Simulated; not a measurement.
# Run report: Ti3Br, geometry relaxation (part 1 of 2)

System: Ti3Br (Fm-3m, 4 atoms in the cell).
Method: DFT, PBE, plane waves, PAW, spin-polarised.

The structure was made by a generator, so it may or may not be a known phase. Figures and captions count atoms from 1; the log counts them from 0 in places.

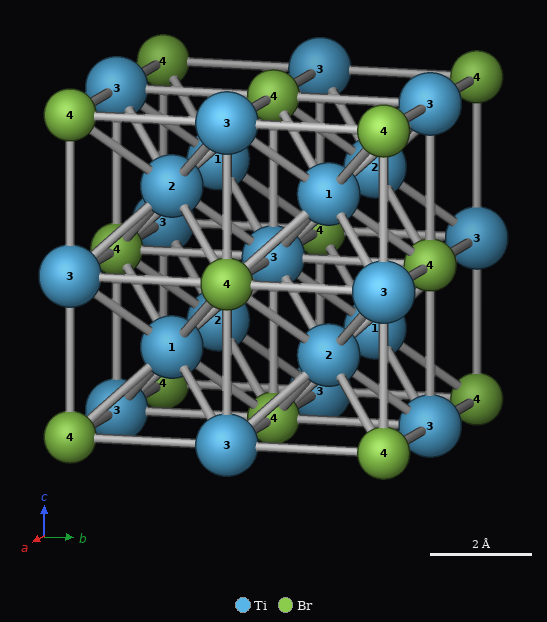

The structure as given in the input (ball-and-stick view of the cell 4 times as large as that of the calculation, set on its symmetry axes, seen slightly off an axis; atoms are numbered from 1 in the order of the input). Near neighbours in the crystal (not all of them lie inside the picture): Ti has 4 Br at 2.82 Å and 4 Ti at 2.82 Å; Ti has 6 Br at 3.26 Å and 8 Ti at 2.82 Å; Br has 14 Ti at 2.82 to 3.26 Å.

Input file:
```yaml
crystal:
  lattice:
    - [0.0, 3.2609371334, 3.2609371334]
    - [3.2609371334, 0.0, 3.2609371334]
    - [3.2609371334, 3.2609371334, 0.0]
  atoms:
    - { symbol: Ti, position: [0.75, 0.75, 0.75], spin: 0.18 }
    - { symbol: Ti, position: [0.25, 0.25, 0.25], spin: -0.18 }
    - { symbol: Ti, position: [0.5, 0.5, 0.5], spin: -0.18 }
    - { symbol: Br, position: [0.0, 0.0, 0.0] }
basis:
  ecutwfc: 420
  xc_grid: 3
kpoints:
  mp_grid: { grid: [12, 12, 12] }
hamiltonian:
  xc: pbe
scf:
  occupations: { method: gaussian, width: 0.1 }
output:
  forces: true
  eigenvalues: true
  stress: true
magnetization:
  spin_polarized: true
relax:
  adjacent_minimum: "off"
  f_tol: 0.01
  max_steps: 80
  cell: { stress_tol: 0.05 }
```

Run as:
```bash
dft run input.yaml --threads 1 --pin off --max-ram 2560MiB --backend cpu --events-out ev --progress --plain --runs-dir out
```

Output:
```
Engine: dft, x86_64-unknown-linux-gnu
Pseudopotentials: kind: paw
Pseudopotential: Ti, paw, valence charge 12, recommended cutoff 420 eV (normal), Ti.paw
Pseudopotential: Br, paw, valence charge 7, recommended cutoff 420 eV (normal), Br.paw
Functional definition: PBE
  parameter kappa = 0.804
  parameter beta = 0.06672455060314922
  exchange = pbe_x(kappa = kappa, mu = beta*pi^2/3)
  correlation = pbe_c(beta = beta)
Crystal: 4 atoms, lattice volume = 69.352 Å³
Basis set: ecut = 420 eV, 1363 PW (Γ), exchange–correlation on 96×96×96 points (27 copies of the dense FFT grid, shifted against one another)
Bands: 27, of which v1, the nominal top of the filled ones, is band 22 counted from 1 (21 counted from 0)
Symmetry: 24 space group operations
Space group: F-43m (ITA 216), of the structure as read, at distance tolerance 4.1e-5 Å
Magnetic group: BNS 216.74 (UNI 1576), of the structure as read, at distance tolerance 4.1e-5 Å
k-points: 72 of 1728 (time reversal used)
Non-local potential: Ti, projectors of the file, l = 0: 3, l = 1: 2, l = 2: 3, l = 3: 1
Non-local potential: Br, projectors of the file, l = 0: 2, l = 1: 2, l = 2: 2
PAW form: soft (Blöchl's): semilocal exchange-correlation on the pseudo side does not see the compensation charge
PAW one-centre angular grid: Ti, 590 points (default); XC on 64 Gauss nodes
PAW one-centre angular grid: Br, 110 points (default); XC on 64 Gauss nodes
Initial density: superposition of atomic densities (chi_scale 0.1, normalization cell, long waves kept (reshape's long-wave potential 0.00 eV rms))
Starting moments: Σ|m| = 0.54 μB on 3 of 4 sites
Initial wavefunctions: pseudopotential atomic-orbital guess
Functional: x = pbe(κ = 0.804, μ = 0.2195149727645171), c = pbe(β = 0.06672455060314922)
SCF iter   1: F=—  HF=-10280.016473 eV  |F-HF|=—  |Δ(HF+E_count)|=         —  Δρ=5.52e-2 (↑5.52e-2 ↓5.48e-2)  dr2=1.90e1  dr2_m=1.91e-3  M=-0.160 μB ∫|m|=0.546 μB  β_m=0.30  ethr=3.10e-3  ⟨swp⟩=4.8  Hψ=15710  notcnv=0
Mixer restart at iter 1: flushing history
preconditioner: auto → Kerker (q_TF=auto, 2.519 Å⁻¹)  [metal: Δε(μ)=0.002 eV  Ē_g=5.021 eV  σ=0.100 eV  W_gap=0.01  n_scr=14 (ndim 8)  ℏωp=19.4 eV  f_vac=0.000  D(μ)=7.18/eV (n_scr^D=112)]
spin=Collinear: Kerker preconditioning applied to the charge; magnetization (m = ρ↑ − ρ↓) channel mixes plain (no charge-response kernel on spin).
SCF iter   2: F=—  HF=-10281.155663 eV  |F-HF|=—  |Δ(HF+E_count)|=    1.14e0  Δρ=3.29e-2 (↑3.29e-2 ↓3.21e-2)  dr2=7.65e0  dr2_m=1.88e-3  M=-0.143 μB ∫|m|=0.529 μB  β_m=0.51  ethr=3.10e-3  ⟨swp⟩=2.9  Hψ=7452  notcnv=0  defer=39
SCF iter   3: F=—  HF=-10280.410290 eV  |F-HF|=—  |Δ(HF+E_count)|=   7.45e-1  Δρ=9.26e-3 (↑8.97e-3 ↓9.26e-3)  dr2=4.83e-1  dr2_m=8.94e-4  M=-0.107 μB ∫|m|=0.517 μB  β_m=0.64  ethr=3.10e-3  ⟨swp⟩=2.9  Hψ=7486  notcnv=0  defer=50
SCF iter   4: F=—  HF=-10280.288795 eV  |F-HF|=—  |Δ(HF+E_count)|=   1.21e-1  Δρ=4.62e-3 (↑4.62e-3 ↓4.46e-3)  dr2=4.20e-2  dr2_m=4.62e-4  M=-0.087 μB ∫|m|=0.554 μB  β_m=0.68  ethr=1.12e-3  ⟨swp⟩=2.6  Hψ=7110  notcnv=0  defer=63
SCF iter   5: F=—  HF=-10280.311249 eV  |F-HF|=—  |Δ(HF+E_count)|=         —  Δρ=4.24e-3 (↑3.65e-3 ↓4.24e-3)  dr2=1.97e-2  dr2_m=5.87e-3  M=-0.055 μB ∫|m|=0.699 μB  β_m=0.68  ethr=9.77e-5  ⟨swp⟩=3.2  Hψ=7864  notcnv=0  defer=64
Mixer restart at iter 5: flushing history
SCF iter   6: F=—  HF=-10280.323389 eV  |F-HF|=—  |Δ(HF+E_count)|=   1.21e-2  Δρ=4.35e-3 (↑4.35e-3 ↓4.21e-3)  dr2=5.47e-3  dr2_m=1.03e-2  M=-0.046 μB ∫|m|=0.889 μB  β_m=0.84  ethr=4.59e-5  ⟨swp⟩=2.2  Hψ=6527  notcnv=0  defer=64
SCF iter   7: F=—  HF=-10280.327873 eV  |F-HF|=—  |Δ(HF+E_count)|=   4.48e-3  Δρ=4.39e-3 (↑4.26e-3 ↓4.39e-3)  dr2=8.11e-3  dr2_m=1.05e-2  M=-0.030 μB ∫|m|=1.095 μB  β_m=0.37  ethr=1.27e-5  ⟨swp⟩=2.1  Hψ=7586  notcnv=0  defer=65
SCF iter   8: F=-10280.336348 eV  HF=-10280.338493 eV  |F-HF|=2.15e-3  |Δ(HF+E_count)|=   1.06e-2  Δρ=4.67e-3 (↑4.63e-3 ↓4.67e-3)  dr2=3.80e-3  dr2_m=1.31e-2  M=-0.019 μB ∫|m|=1.382 μB  β_m=0.48  ethr=1.27e-5  ⟨swp⟩=2.0  Hψ=5243  notcnv=0  defer=65
SCF iter   9: F=-10280.351626 eV  HF=-10280.353307 eV  |F-HF|=1.68e-3  |Δ(HF+E_count)|=   1.48e-2  Δρ=4.19e-3 (↑4.18e-3 ↓4.19e-3)  dr2=3.21e-3  dr2_m=1.06e-2  M=-0.007 μB ∫|m|=1.828 μB  β_m=0.08  ethr=8.83e-6  ⟨swp⟩=3.5  Hψ=8824  notcnv=0  defer=65
SCF iter  10: F=-10280.361588 eV  HF=-10280.362881 eV  |F-HF|=1.29e-3  |Δ(HF+E_count)|=   9.57e-3  Δρ=3.81e-3 (↑3.81e-3 ↓3.79e-3)  dr2=1.80e-3  dr2_m=8.46e-3  M=-0.017 μB ∫|m|=2.118 μB  β_m=0.88  ethr=7.48e-6  ⟨swp⟩=2.3  Hψ=7775  notcnv=0  defer=71
SCF iter  11: F=-10280.342622 eV  HF=-10280.355711 eV  |F-HF|=1.31e-2  |Δ(HF+E_count)|=   7.17e-3  Δρ=1.02e-2 (↑1.02e-2 ↓1.02e-2)  dr2=6.18e-3  dr2_m=6.52e-2  M=0.013 μB ∫|m|=3.168 μB  β_m=0.88  ethr=4.19e-6  ⟨swp⟩=3.5  Hψ=9860  notcnv=0  defer=85  recentre
SCF iter  12: F=-10280.364988 eV  HF=-10280.366065 eV  |F-HF|=1.08e-3  |Δ(HF+E_count)|=   1.04e-2  Δρ=3.36e-3 (↑3.36e-3 ↓3.35e-3)  dr2=3.97e-4  dr2_m=7.04e-3  M=0.005 μB ∫|m|=2.807 μB  β_m=0.82  ethr=4.19e-6  ⟨swp⟩=3.0  Hψ=9156  notcnv=0  defer=94
SCF iter  13: F=-10280.367846 eV  HF=-10280.367918 eV  |F-HF|=7.17e-5  |Δ(HF+E_count)|=   1.85e-3  Δρ=6.96e-4 (↑6.95e-4 ↓6.96e-4)  dr2=9.94e-5  dr2_m=2.87e-4  M=0.002 μB ∫|m|=2.608 μB  β_m=0.91  ethr=9.24e-7  ⟨swp⟩=3.0  Hψ=8349  notcnv=0  defer=104
SCF iter  14: F=-10280.368054 eV  HF=-10280.368054 eV  |F-HF|=4.05e-7  |Δ(HF+E_count)|=   1.35e-4  Δρ=8.61e-5 (↑8.61e-5 ↓8.53e-5)  dr2=3.83e-6  dr2_m=3.57e-6  M=0.001 μB ∫|m|=2.542 μB  β_m=0.95  ethr=2.31e-7  ⟨swp⟩=3.0  Hψ=7688  notcnv=0  defer=112
SCF iter  15: F=-10280.368056 eV  HF=-10280.368057 eV  |F-HF|=5.74e-7  |Δ(HF+E_count)|=   3.43e-6  Δρ=8.51e-5 (↑8.51e-5 ↓8.33e-5)  dr2=3.14e-7  dr2_m=4.41e-6  M=0.000 μB ∫|m|=2.557 μB  β_m=0.98  ethr=8.91e-9  ⟨swp⟩=3.0  Hψ=7422  notcnv=0  defer=111
SCF iter  16: F=-10280.368058 eV  HF=-10280.368058 eV  |F-HF|=2.67e-7  |Δ(HF+E_count)|=   8.25e-7  Δρ=5.69e-5 (↑5.52e-5 ↓5.69e-5)  dr2=7.79e-8  dr2_m=1.97e-6  M=0.000 μB ∫|m|=2.555 μB  β_m=0.99  ethr=7.30e-10  ⟨swp⟩=2.5  Hψ=6785  notcnv=0  defer=111
SCF iter  17: F=-10280.368058 eV  HF=-10280.368058 eV  |F-HF|=3.52e-8  |Δ(HF+E_count)|=   5.32e-7  Δρ=1.96e-5 (↑1.96e-5 ↓1.74e-5)  dr2=1.95e-8  dr2_m=2.14e-7  M=0.000 μB ∫|m|=2.552 μB  β_m=0.85  ethr=1.81e-10  ⟨swp⟩=3.0  Hψ=8042  notcnv=0  defer=111
SCF iter  18: F=-10280.368058 eV  HF=-10280.368058 eV  |F-HF|=1.24e-9  |Δ(HF+E_count)|=   6.49e-8  Δρ=4.09e-6 (↑3.83e-6 ↓4.09e-6)  dr2=9.54e-10  dr2_m=9.75e-9  M=0.000 μB ∫|m|=2.551 μB  β_m=0.93  ethr=4.55e-11  ⟨swp⟩=3.0  Hψ=7844  notcnv=0  defer=111
SCF iter  19: F=-10280.368058 eV  HF=-10280.368058 eV  |F-HF|=3.74e-9  |Δ(HF+E_count)|=   3.49e-9  Δρ=1.21e-6 (↑1.21e-6 ↓5.76e-7)  dr2=4.03e-9  dr2_m=7.44e-11  M=0.000 μB ∫|m|=2.551 μB  ethr=2.22e-12  ⟨swp⟩=6.3  Hψ=15968  notcnv=0
at 3 of the mixer's solves, the last at iteration 10, it left a direction of its history that read negative out of its fit and stepped the other way along it
SCF 1 converged in 19 iterations: F = -10280.368058 eV  dr2 = 4.03e-9
  greatest PAW one-centre occupation: 0.999 electrons in one spin orbital (limit 2), on the Ti atom at site 2 (counted from 0), in its partial waves of l = 0
relax step   1: F+E_penalty+E_count = -10280.36805839 eV  Δ(F+E_penalty+E_count) = +0.000e0 eV  max|allowed force component| = 3.701e-17 eV/Å  Δτ_max = 0.0000 Å  P = +1.558 GPa  Ω = 69.352 Å³  (19 SCF iters, dr2 threshold 1.00e-7 eV, accepted)
Crystal: 4 atoms, lattice volume = 71.490 Å³
Basis set: ecut = 420 eV, 1411 PW (Γ), exchange–correlation on 96×96×96 points (27 copies of the dense FFT grid, shifted against one another)
Initial density: handed on by an earlier stage of this run
Starting moments: Σ|m| = 0.54 μB on 3 of 4 sites; this step starts from the density that it was given
Initial wavefunctions: those handed on with the density
iter 1 solved again at ethr=5.55e-5 eV; its pass at ethr=3.10e-3 eV (dr2=2.39e-2 eV) is discarded
SCF iter   1: F=—  HF=-10280.369787 eV  |F-HF|=—  |Δ(HF+E_count)|=         —  Δρ=2.21e-3 (↑2.21e-3 ↓2.18e-3)  dr2=2.38e-2  dr2_m=9.65e-4  M=0.004 μB ∫|m|=2.667 μB  β_m=0.30  ethr=5.55e-5  ⟨swp⟩=1.0  Hψ=21658  notcnv=0
preconditioner: auto → Kerker (q_TF=auto, 2.507 Å⁻¹)  [metal: Δε(μ)=0.001 eV  Ē_g=5.547 eV  σ=0.100 eV  W_gap=0.00  n_scr=14 (ndim 8)  ℏωp=19.1 eV  f_vac=0.000  D(μ)=6.25/eV (n_scr^D=64)]
spin=Collinear: Kerker preconditioning applied to the charge; magnetization (m = ρ↑ − ρ↓) channel mixes plain (no charge-response kernel on spin).
SCF iter   2: F=—  HF=-10280.373210 eV  |F-HF|=—  |Δ(HF+E_count)|=   3.42e-3  Δρ=1.58e-3 (↑1.58e-3 ↓1.55e-3)  dr2=1.14e-2  dr2_m=6.75e-4  M=0.003 μB ∫|m|=2.679 μB  β_m=0.61  ethr=5.52e-5  ⟨swp⟩=1.7  Hψ=4083  notcnv=0
SCF iter   3: F=—  HF=-10280.373550 eV  |F-HF|=—  |Δ(HF+E_count)|=   3.40e-4  Δρ=4.93e-4 (↑4.93e-4 ↓4.75e-4)  dr2=8.71e-4  dr2_m=3.73e-5  M=0.001 μB ∫|m|=2.693 μB  β_m=0.61  ethr=2.65e-5  ⟨swp⟩=2.0  Hψ=5144  notcnv=0
SCF iter   4: F=—  HF=-10280.373339 eV  |F-HF|=—  |Δ(HF+E_count)|=   2.11e-4  Δρ=2.28e-4 (↑2.18e-4 ↓2.28e-4)  dr2=8.94e-5  dr2_m=8.36e-6  M=0.000 μB ∫|m|=2.704 μB  β_m=0.74  ethr=2.03e-6  ⟨swp⟩=2.0  Hψ=5141  notcnv=0
SCF iter   5: F=—  HF=-10280.373448 eV  |F-HF|=—  |Δ(HF+E_count)|=   1.09e-4  Δρ=9.57e-5 (↑9.26e-5 ↓9.57e-5)  dr2=1.03e-5  dr2_m=2.97e-6  M=0.000 μB ∫|m|=2.709 μB  β_m=0.82  ethr=2.08e-7  ⟨swp⟩=2.0  Hψ=5289  notcnv=0
SCF iter   6: F=—  HF=-10280.373454 eV  |F-HF|=—  |Δ(HF+E_count)|=   6.10e-6  Δρ=3.98e-5 (↑3.98e-5 ↓3.77e-5)  dr2=1.39e-6  dr2_m=6.37e-7  M=0.000 μB ∫|m|=2.712 μB  β_m=0.91  ethr=2.39e-8  ⟨swp⟩=2.3  Hψ=6415  notcnv=0
SCF iter   7: F=—  HF=-10280.373456 eV  |F-HF|=—  |Δ(HF+E_count)|=   2.18e-6  Δρ=2.21e-5 (↑2.12e-5 ↓2.21e-5)  dr2=1.16e-7  dr2_m=2.89e-7  M=0.000 μB ∫|m|=2.714 μB  β_m=0.96  ethr=3.23e-9  ⟨swp⟩=2.0  Hψ=6174  notcnv=0
SCF iter   8: F=—  HF=-10280.373456 eV  |F-HF|=—  |Δ(HF+E_count)|=   7.89e-8  Δρ=8.71e-6 (↑8.71e-6 ↓8.47e-6)  dr2=3.20e-7  dr2_m=2.16e-9  M=-0.000 μB ∫|m|=2.717 μB  β_m=0.98  ethr=2.71e-10  ⟨swp⟩=2.8  Hψ=7380  notcnv=0
SCF iter   9: F=-10280.373456 eV  HF=-10280.373457 eV  |F-HF|=1.34e-7  |Δ(HF+E_count)|=   1.03e-7  Δρ=6.20e-6 (↑6.20e-6 ↓5.26e-6)  dr2=1.40e-7  dr2_m=4.09e-9  M=-0.000 μB ∫|m|=2.716 μB  ethr=2.71e-10  ⟨swp⟩=2.1  Hψ=13018  notcnv=0
SCF 2 converged in 9 iterations: F = -10280.373456 eV  dr2 = 1.40e-7
relax step   2: F+E_penalty+E_count = -10280.37345645 eV  Δ(F+E_penalty+E_count) = -5.398e-3 eV  max|allowed force component| = 7.170e-17 eV/Å  Δτ_max = 0.0000 Å  P = -0.657 GPa  Ω = 71.490 Å³  energy of the carried Pulay correction = -2.472e-4 eV  (9 SCF iters, dr2 threshold 4.00e-7 eV, accepted)
Crystal: 4 atoms, lattice volume = 70.842 Å³
iter 1 solved again at ethr=2.60e-6 eV; its pass at ethr=3.10e-3 eV (dr2=1.12e-3 eV) is discarded
SCF iter   1: F=—  HF=-10280.373614 eV  |F-HF|=—  |Δ(HF+E_count)|=         —  Δρ=6.01e-4 (↑6.01e-4 ↓5.96e-4)  dr2=1.05e-3  dr2_m=1.30e-4  M=-0.001 μB ∫|m|=2.677 μB  β_m=0.65  ethr=2.60e-6  ⟨swp⟩=2.3  Hψ=21603  notcnv=0
preconditioner: auto → Kerker (q_TF=auto, 2.040 Å⁻¹)  [metal: Δε(μ)=0.003 eV  Ē_g=5.559 eV  σ=0.100 eV  W_gap=0.02  n_scr=14 (ndim 8)  ℏωp=19.2 eV  f_vac=0.000  D(μ)=6.12/eV (n_scr^D=64)]
spin=Collinear: Kerker preconditioning applied to the charge; magnetization (m = ρ↑ − ρ↓) channel mixes plain (no charge-response kernel on spin).
SCF iter   2: F=—  HF=-10280.374579 eV  |F-HF|=—  |Δ(HF+E_count)|=   9.65e-4  Δρ=2.95e-4 (↑2.95e-4 ↓2.91e-4)  dr2=1.97e-4  dr2_m=3.84e-5  M=-0.001 μB ∫|m|=2.671 μB  β_m=0.65  ethr=2.45e-6  ⟨swp⟩=2.0  Hψ=5156  notcnv=0
SCF iter   3: F=—  HF=-10280.374904 eV  |F-HF|=—  |Δ(HF+E_count)|=   3.25e-4  Δρ=7.31e-5 (↑7.31e-5 ↓6.82e-5)  dr2=1.70e-5  dr2_m=3.03e-7  M=-0.000 μB ∫|m|=2.669 μB  β_m=0.72  ethr=4.58e-7  ⟨swp⟩=2.0  Hψ=5179  notcnv=0
SCF iter   4: F=—  HF=-10280.374903 eV  |F-HF|=—  |Δ(HF+E_count)|=   6.58e-7  Δρ=4.39e-5 (↑4.18e-5 ↓4.39e-5)  dr2=3.05e-6  dr2_m=3.93e-7  M=-0.000 μB ∫|m|=2.666 μB  β_m=0.74  ethr=3.95e-8  ⟨swp⟩=2.0  Hψ=5147  notcnv=0
SCF iter   5: F=—  HF=-10280.374909 eV  |F-HF|=—  |Δ(HF+E_count)|=   5.12e-6  Δρ=9.76e-6 (↑8.26e-6 ↓9.76e-6)  dr2=3.00e-7  dr2_m=8.96e-9  M=-0.000 μB ∫|m|=2.667 μB  β_m=0.87  ethr=7.10e-9  ⟨swp⟩=2.0  Hψ=6762  notcnv=0
iter 6 did not close the SCF: its close was put off for a magnetic moment that had not settled (scf_convergence_deferred on its scf_iter line)
SCF iter   6: F=-10280.374910 eV  HF=-10280.374910 eV  |F-HF|=3.40e-7  |Δ(HF+E_count)|=   1.89e-6  Δρ=1.30e-5 (↑1.07e-5 ↓1.30e-5)  dr2=3.97e-7  dr2_m=4.78e-8  M=-0.000 μB ∫|m|=2.668 μB  β_m=0.94  ethr=6.98e-10  ⟨swp⟩=2.4  Hψ=15294  notcnv=0
SCF iter   7: F=-10280.374910 eV  HF=-10280.374910 eV  |F-HF|=3.96e-8  |Δ(HF+E_count)|=   5.84e-9  Δρ=4.38e-6 (↑4.38e-6 ↓3.75e-6)  dr2=4.62e-8  dr2_m=3.64e-9  M=-0.000 μB ∫|m|=2.668 μB  ethr=6.98e-10  ⟨swp⟩=2.0  Hψ=10321  notcnv=0
SCF 3 converged in 7 iterations: F = -10280.374910 eV  dr2 = 4.62e-8
```

Time and hardware: the run behind this (4 atoms in its input) needed 47 s on one thread of AMD EPYC 9R45 (Zen 5), with a peak memory of 0.59 GiB. The host was shared, and the program was a development build.
